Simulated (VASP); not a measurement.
# Which axis? Three views of FeNi

Tetrataenite (FeNi) in the tetragonal space group P4/mmm, a = 2.422 Å and c = 3.510 Å. The picture shows the structure after relaxing cell and atoms with LDA in VASP.

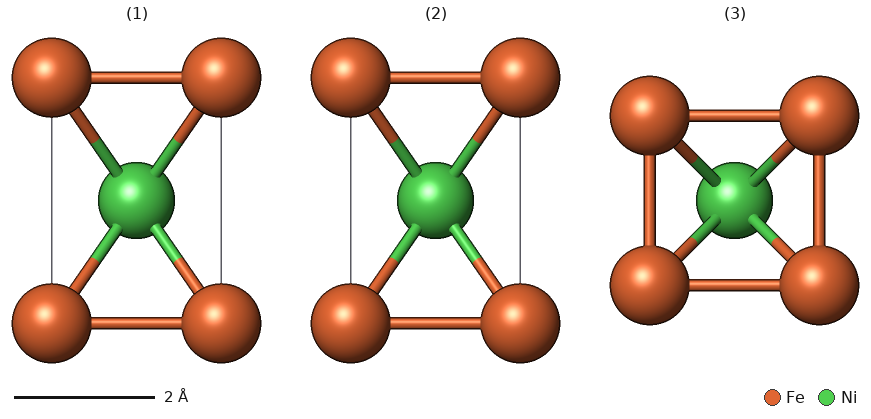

## Questions

1. Which panel looks down c?

## Answers

1. Panel (3). Down c the outline of a tetragonal cell is a square, 2.42 Å on a side. The other two show rectangles of 2.42 by 3.51 Å.

Atoms that lie behind one another merge in such a view: the 9 balls drawn show at 5 places down a, 5 places down b and 5 places down c.

Measured cost: 10 min on 4 MPI ranks of AMD EPYC 7R43 (Zen 3), shared host (VASP, cell relaxation, LDA, spin-polarised, FeNi, 2 atoms, k-mesh 18×18×12, cutoff 450 eV).
